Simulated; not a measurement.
Run report: SiH$_{3}$F, geometry relaxation

- system: SiH$_{3}$F
- method: RKS PBE0-D4/def2-TZVP

Figures and captions count atoms from 1; the log counts them from 0 in places.

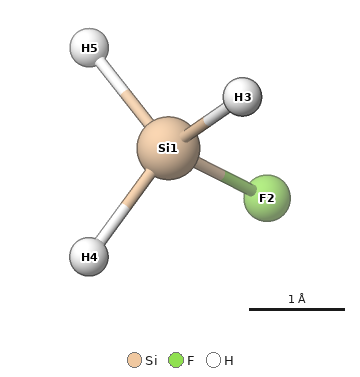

The input geometry (ball-and-stick view, seen at a tilt; atoms are numbered from 1 in the order of the input).

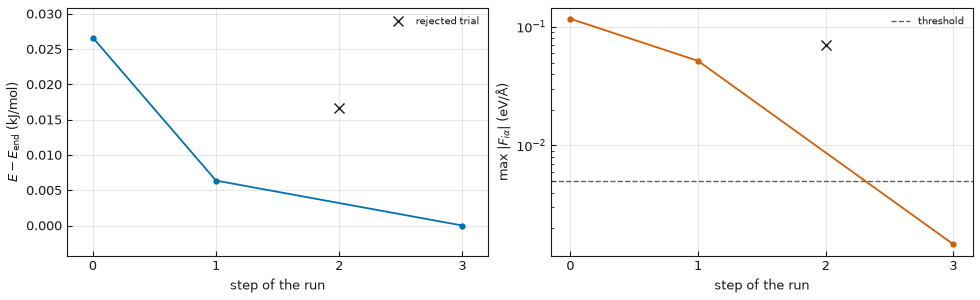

Progress of the relaxation, step by step (the first geometry is step 0 here and step 1 in the log). No atom moves by more than 0.005 Å after the best rigid fit. The energy falls by 0.03 kJ/mol in 3 geometry steps. Largest force component: 0.12 eV/Å at the start, 0.0015 eV/Å at the end. The line search rejected the trial step at point 2 (counted from 0) and went back.

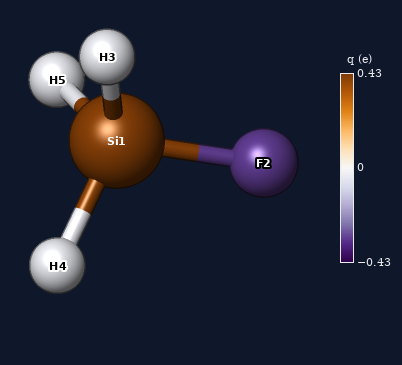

Mulliken charges, as the colour of each atom (ball-and-stick view, seen at a tilt; atoms are numbered from 1 in the order of the input; Mulliken charges depend strongly on the basis). By element: Si +0.41, F −0.32 and H −0.03 e.

The input that produced these results follows, with the program's output.

Input:
```yaml
crystal:
  periodic: [false, false, false]
  atoms:
    - {symbol: Si, position_ang: [-0.032885, -0.042827, 2.049414]}
    - {symbol: F, position_ang: [0.191958, 1.175059, 1.032145]}
    - {symbol: H, position_ang: [0.243522, 0.451288, 3.418740]}
    - {symbol: H, position_ang: [0.903837, -1.131372, 1.686930]}
    - {symbol: H, position_ang: [-1.437700, -0.496683, 1.930142]}
basis:
  gaussian: {orbitals: def2-TZVP}
hamiltonian: {xc: pbe0, dispersion: d4}
relax: {f_tol: 0.005, max_steps: 200}
```

Command:
```bash
dft run in.yaml --threads 4 --pin off --events-out ev --progress --plain --max-ram 9574MiB
```

Log:
```
Functional definition: PBE0
  name "PBE0"
  cite "Adamo & Barone, J. Chem. Phys. 110, 6158 (1999) doi:10.1063/1.478522"
  cite "Perdew, Burke & Ernzerhof, Phys. Rev. Lett. 77, 3865 (1996) doi:10.1103/PhysRevLett.77.3865"
  parent pbe
  parameter a = 0.25
  parameter kappa = 0.804
  parameter beta = 0.06672455060314922
  exchange = (1 - a)*pbe_x(kappa = kappa, mu = beta*pi^2/3) + a*exact_x
  correlation = pbe_c(beta = beta)
556 factors; their error is unknown
mean field evaluation 1: about -10638.8732 eV, gradient 3.0e1 eV
mean field evaluation 2: about -10637.2606 eV, gradient 4.6e1 eV
mean field evaluation 4: about -10640.1052 eV, gradient 4.5e-1 eV
mean field evaluation 8: about -10640.1494 eV, gradient 3.5e-3 eV
mean field -10640.14941072 eV, -391.0182786916 hartree, gradient 4.3e-5 eV, S^2 0.000000; 0 other end points of the search recorded, 0 dependent functions left out
the calculation of the forces begins
reference -10640.14943512 eV, -391.0182795885 hartree; 13, 13 occupied and 73, 73 virtual orbitals, 556 factors
relax step   1: F+E_penalty+E_count = -10640.18784737 eV  Δ(F+E_penalty+E_count) = +0.000e0 eV  max|allowed force component| = 1.169e-1 eV/Å  Δτ_max = 0.0000 Å  (20 SCF iters, accepted)
these checks for a lower state are left out or cut short: starts, cluster_reference, orbital_swaps, neighbouring_geometries, increment
556 factors; their error is unknown
mean field evaluation 16: about -10640.1496 eV, gradient 2.3e-4 eV
mean field -10640.14961543 eV, -391.0182862147 hartree, gradient 1.2e-5 eV, S^2 0.000000; 0 other end points of the search recorded, 0 dependent functions left out
the calculation of the forces begins
reference -10640.14963984 eV, -391.0182871116 hartree; 13, 13 occupied and 73, 73 virtual orbitals, 556 factors
relax step   2: F+E_penalty+E_count = -10640.18805683 eV  Δ(F+E_penalty+E_count) = -2.095e-4 eV  max|allowed force component| = 5.164e-2 eV/Å  Δτ_max = 0.0029 Å  (20 SCF iters, accepted)
these checks for a lower state are left out or cut short: starts, cluster_reference, orbital_swaps, neighbouring_geometries, increment
556 factors; their error is unknown
mean field -10640.14950428 eV, -391.0182821298 hartree, gradient 1.8e-5 eV, S^2 0.000000; 0 other end points of the search recorded, 0 dependent functions left out
the calculation of the forces begins
reference -10640.14952867 eV, -391.0182830261 hartree; 13, 13 occupied and 73, 73 virtual orbitals, 556 factors
relax step   3: F+E_penalty+E_count = -10640.18795016 eV  Δ(F+E_penalty+E_count) = +1.067e-4 eV  max|allowed force component| = 6.971e-2 eV/Å  Δτ_max = 0.0043 Å  (25 SCF iters, rejected (line search))
these checks for a lower state are left out or cut short: starts, cluster_reference, orbital_swaps, neighbouring_geometries, increment
556 factors; their error is unknown
mean field -10640.14967704 eV, -391.0182884786 hartree, gradient 7.3e-6 eV, S^2 0.000000; 0 other end points of the search recorded, 0 dependent functions left out
the calculation of the forces begins
reference -10640.14970144 eV, -391.0182893753 hartree; 13, 13 occupied and 73, 73 virtual orbitals, 556 factors
relax step   4: F+E_penalty+E_count = -10640.18812321 eV  Δ(F+E_penalty+E_count) = -6.638e-5 eV  max|allowed force component| = 1.466e-3 eV/Å  Δτ_max = 0.0013 Å  (20 SCF iters, accepted)
556 factors; their error is unknown
mean field evaluation 32: about -10640.1059 eV, gradient 9.8e-2 eV
mean field -10640.14967704 eV, -391.0182884786 hartree, gradient 7.1e-6 eV, S^2 0.000000; 1 other end points of the search recorded, 0 dependent functions left out
the calculation of the forces begins
reference -10640.14970144 eV, -391.0182893753 hartree; 13, 13 occupied and 73, 73 virtual orbitals, 556 factors
Total energy: -10640.18814761 eV, -391.0197022461 hartree
Atom 0 at    -0.031879    -0.039499     2.049190 Å, force    -0.000005     0.000601    -0.001466 eV/Å
Atom 1 at     0.191022     1.173108     1.029587 Å, force    -0.000058    -0.000490     0.000715 eV/Å
Atom 2 at     0.242904     0.448398     3.420986 Å, force     0.000370     0.000925     0.001368 eV/Å
Atom 3 at     0.903180    -1.130474     1.687303 Å, force     0.000172    -0.000624    -0.000359 eV/Å
Atom 4 at    -1.436494    -0.496067     1.930305 Å, force    -0.000478    -0.000412    -0.000258 eV/Å
Dipole moment:    -0.036820    -0.200301     0.168423 e Å
```

Trajectory as extended XYZ (Å, eV, eV/Å), 4 frames, from step=1 to step=4:
```
5
Properties=species:S:1:pos:R:3:forces:R:3 step=1 energy=-10640.18785
Si   -0.0329   -0.0428    2.0494    0.0298   0.1169  -0.0414
F     0.1920    1.1751    1.0321   -0.0176  -0.0758   0.0380
H     0.2435    0.4513    3.4187   -0.0053  -0.0203   0.0087
H     0.9038   -1.1314    1.6869   -0.0003  -0.0117  -0.0028
H    -1.4377   -0.4967    1.9301   -0.0065  -0.0091  -0.0024
5
Properties=species:S:1:pos:R:3:forces:R:3 step=2 energy=-10640.18806
Si   -0.0320   -0.0402    2.0500    0.0097   0.0516  -0.0406
F     0.1914    1.1743    1.0297   -0.0089  -0.0461   0.0355
H     0.2432    0.4497    3.4211   -0.0011  -0.0053   0.0006
H     0.9022   -1.1312    1.6868    0.0053  -0.0014   0.0019
H    -1.4361   -0.4971    1.9298   -0.0050   0.0012   0.0026
5
Properties=species:S:1:pos:R:3:forces:R:3 step=3 energy=-10640.18795 accepted=F
Si   -0.0320   -0.0401    2.0497   -0.0067  -0.0363   0.0306
F     0.1906    1.1706    1.0318    0.0128   0.0697  -0.0588
H     0.2431    0.4494    3.4199    0.0019  -0.0015   0.0218
H     0.9031   -1.1293    1.6865    0.0096  -0.0196   0.0018
H    -1.4360   -0.4951    1.9294   -0.0176  -0.0122   0.0046
5
Properties=species:S:1:pos:R:3:forces:R:3 step=4 energy=-10640.18812
Si   -0.0319   -0.0395    2.0492    0.0000   0.0006  -0.0015
F     0.1910    1.1731    1.0296   -0.0001  -0.0005   0.0007
H     0.2429    0.4484    3.4210    0.0004   0.0009   0.0014
H     0.9032   -1.1305    1.6873    0.0002  -0.0006  -0.0004
H    -1.4365   -0.4961    1.9303   -0.0005  -0.0004  -0.0003
```

Results in brief:

| quantity | value |
| --- | --- |
| outcome | converged |
| total energy | −10640.1881 eV |
| mean-field energy | −10640.1497 eV |
| dispersion energy | −0.0384 eV |
| SCF solution under orbital rotations | stable |
| largest force (length of the vector) at the end | 0.002 eV/Å |
| dipole moment | 1.27 D |
| hardware | 4 threads of Arm Neoverse V2, 23 GiB of memory available, shared host |
| wall time | 1.6 s (CPU time 5.2 s) |
| peak memory | 0.48 GiB |
